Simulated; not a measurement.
# Single-point calculation of C₂H₉GaN (charge −1)

The run: single-point calculation of C₂H₉GaN, charge −1. Method and program: RKS CAM-B3LYP-D4/def2-TZVPD.

The geometry comes from this level: PBE-D4/def2-SVPD.

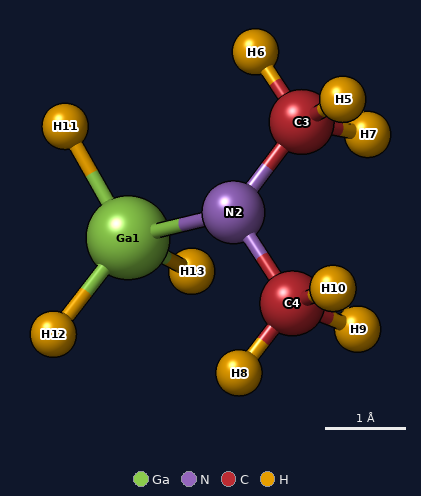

*The input geometry (ball-and-stick view, seen at a tilt; atoms are numbered from 1 in the order of the input). Sticks mark near contacts.*

Bond lengths as drawn: C–H 1.11 to 1.13 Å, C–N 1.43 Å, Ga–H 1.62 to 1.64 Å and Ga–N 1.97 Å.

**Input**
```yaml
crystal:
  periodic: [false, false, false]
  atoms:
    - {symbol: Ga, position_ang: [-0.006566, -0.015559, -1.778698]}
    - {symbol: N, position_ang: [0.203722, 0.372319, 0.146288]}
    - {symbol: C, position_ang: [1.073265, -0.502632, 0.879144]}
    - {symbol: C, position_ang: [-1.004080, 0.632290, 0.875941]}
    - {symbol: H, position_ang: [1.367674, -0.064865, 1.872419]}
    - {symbol: H, position_ang: [2.006306, -0.695684, 0.310205]}
    - {symbol: H, position_ang: [0.619137, -1.513495, 1.117139]}
    - {symbol: H, position_ang: [-1.669135, 1.312778, 0.304772]}
    - {symbol: H, position_ang: [-1.610100, -0.295698, 1.113037]}
    - {symbol: H, position_ang: [-0.797202, 1.117391, 1.869292]}
    - {symbol: H, position_ang: [1.494366, -0.113068, -2.382867]}
    - {symbol: H, position_ang: [-0.879914, 1.205542, -2.389887]}
    - {symbol: H, position_ang: [-0.797464, -1.439320, -1.936784]}
basis:
  gaussian: {orbitals: def2-TZVPD, initial_orbitals: start.molden}
total_charge: -1
hamiltonian: {xc: {name: CAM-B3LYP}, dispersion: d4}
scf: {omitted_lower_state_checks: [starts]}
output: {orbitals: {seedname: orbitals}}
```

Run as:
```bash
dft run in.yaml --threads 2 --pin off --events-out ev --progress --plain --max-ram 4352MiB
```

**Output**
```
Functional definition: CAM-B3LYP
  name "CAM-B3LYP"
  cite "Yanai, Tew & Handy, Chem. Phys. Lett. 393, 51 (2004) doi:10.1016/j.cplett.2004.06.011"
  cite "Iikura, Tsuneda, Yanai & Hirao, J. Chem. Phys. 115, 3540 (2001) doi:10.1063/1.1383587"
  cite "Becke, Phys. Rev. A 38, 3098 (1988) doi:10.1103/PhysRevA.38.3098"
  cite "Lee, Yang & Parr, Phys. Rev. B 37, 785 (1988) doi:10.1103/PhysRevB.37.785"
  cite "Vosko, Wilk & Nusair, Can. J. Phys. 58, 1200 (1980) doi:10.1139/p80-159"
  parameter alpha = 0.19
  parameter beta = 0.46
  parameter omega = 0.33/bohr
  parameter ac = 0.81
  # Exact exchange under (alpha + beta erf(omega r))/r, Becke's under what is left of 1/r.
  exchange = (1 - alpha - beta)*b88_x + beta*b88_x_sr(omega) + alpha*exact_x + beta*exact_x_lr(omega)
  correlation = (1 - ac)*vwn5_c + ac*lyp_c
these checks for a lower state are left out or cut short: starts
1396 factors; their error is unknown
631 factors; integrals over basis functions are off by at most 7.0e-6 eV
mean field evaluation 1: about -56091.9385 eV, gradient 7.0e0 eV
mean field evaluation 2: about -56092.0173 eV, gradient 6.9e-2 eV
mean field evaluation 4: about -56092.1152 eV, gradient 3.0e-4 eV
mean field -56092.11519255 eV, -2061.3472127248 hartree, gradient 2.2e-5 eV, S^2 0.000000; 0 other end points of the search recorded, 0 dependent functions left out
reference -56092.11535888 eV, -2061.3472188375 hartree; 30, 30 occupied and 216, 216 virtual orbitals, 1396 factors
Total energy: -56092.38366406 eV, -2061.3570788708 hartree
Checks for a lower state left out: starts
```

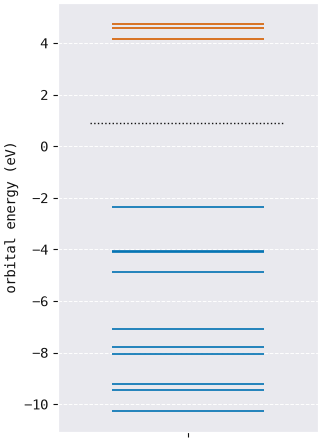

*Orbital energies near the frontier; the dotted line parts filled from empty levels, and levels within 0.02 eV of each other stand side by side.*

Highest filled −2.34 eV, lowest empty 4.16 eV, 6.50 eV apart.

**Results in brief**

```csv
quantity,value
outcome,converged
total energy,−56092.3837 eV
mean-field energy,−56092.1154 eV
dispersion energy,−0.2683 eV
SCF solution under orbital rotations,stable
HOMO,−2.34 eV
LUMO,4.16 eV
hardware,"2 threads of Arm Neoverse V2, 23 GiB of memory available, shared host"
wall time,8 s (CPU time 15 s)
peak memory,0.85 GiB
```
